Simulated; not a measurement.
# LaF$_{3}$: single-point calculation

LaF$_{3}$, computed with UKS r2SCAN-D4/def2-TZVP.

The geometry comes from this level: r2SCAN-D4/def2-TZVP.

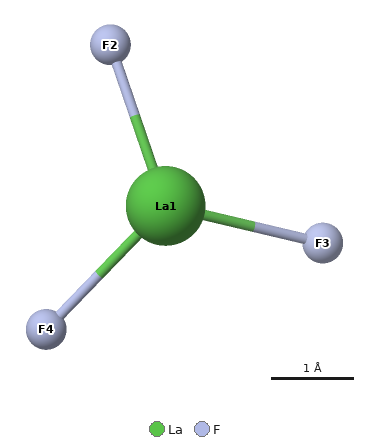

The input geometry (ball-and-stick view, seen on its broad side; atoms are numbered from 1 in the order of the input). Sticks mark near contacts.

## The input
```yaml
crystal:
  periodic: [false, false, false]
  atoms:
    - {symbol: La, position_ang: [-0.269483, 0.310289, -0.061550]}
    - {symbol: F, position_ang: [-0.293057, -0.031296, 2.060768]}
    - {symbol: F, position_ang: [-1.047306, -1.334429, -1.206704]}
    - {symbol: F, position_ang: [1.609857, 1.055436, -0.792514]}
basis:
  gaussian: {orbitals: def2-TZVP, initial_orbitals: start.molden}
magnetization: {spin_polarized: true, initial_magnetization: 0}
hamiltonian: {xc: r2scan, dispersion: d4}
scf: {omitted_lower_state_checks: [starts]}
output: {orbitals: {seedname: orbitals}}
```

Command:
```bash
dft run in.yaml --threads 4 --pin off --events-out ev --progress --plain --max-ram 3916MiB
```

## Output
```
Functional definition: r2SCAN
  name "r2SCAN"
  cite "Furness, Kaplan, Ning, Perdew & Sun, J. Phys. Chem. Lett. 11, 8208 (2020) doi:10.1021/acs.jpclett.0c02405"
  cite "Furness, Kaplan, Ning, Perdew & Sun, J. Phys. Chem. Lett. 11, 9248 (2020) doi:10.1021/acs.jpclett.0c03077"
  parent r2scan
  parameter k0 = 0.174
  parameter k1 = 0.065
  parameter a1 = 4.9479
  exchange = r2scan_x(k0 = k0, k1 = k1, a1 = a1)
  correlation = r2scan_c
these checks for a lower state are left out or cut short: starts
786 factors; their error is unknown
mean field evaluation 1: about -9017.5871 eV, gradient 3.1e0 eV
mean field evaluation 2: about -9017.6178 eV, gradient 3.7e-2 eV
mean field evaluation 4: about -9017.6155 eV, gradient 3.8e-5 eV
mean field -9017.61554087 eV, -331.3912587676 hartree, gradient 1.4e-5 eV, S^2 0.000000; 0 other end points of the search recorded, 0 dependent functions left out
reference -9017.61558415 eV, -331.3912603583 hartree; 19, 19 occupied and 114, 114 virtual orbitals, 786 factors
Total energy: -9017.63060389 eV, -331.3918123234 hartree
Checks for a lower state left out: starts
```

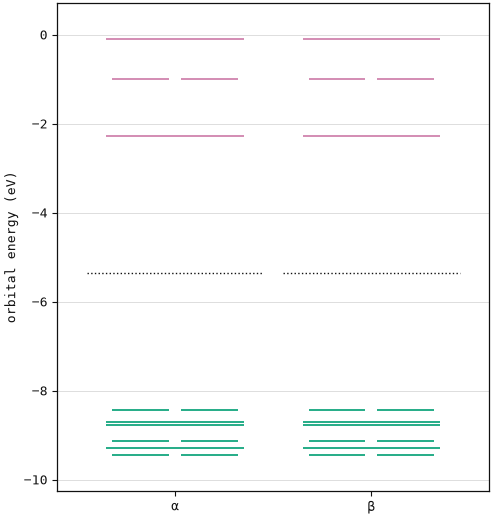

Orbital energies near the frontier for α and β spins; the dotted line parts filled from empty levels, and levels within 0.02 eV of each other stand side by side. α: highest filled −8.43 eV, lowest empty −2.27 eV, 6.16 eV apart; β: highest filled −8.43 eV, lowest empty −2.27 eV, 6.16 eV apart.

## Key numbers

```json
{"quantity": "outcome", "value": "converged"}
{"quantity": "total energy", "value": "−9017.6306 eV"}
{"quantity": "mean-field energy", "value": "−9017.6156 eV"}
{"quantity": "dispersion energy", "value": "−0.0150 eV"}
{"quantity": "SCF solution under orbital rotations", "value": "stable"}
{"quantity": "HOMO", "value": "−8.43 eV"}
{"quantity": "LUMO", "value": "−2.27 eV"}
{"quantity": "hardware", "value": "4 threads of Arm Neoverse V1, 23 GiB of memory available, shared host"}
{"quantity": "wall time", "value": "3.7 s (CPU time 13 s)"}
{"quantity": "peak memory", "value": "0.31 GiB"}
```
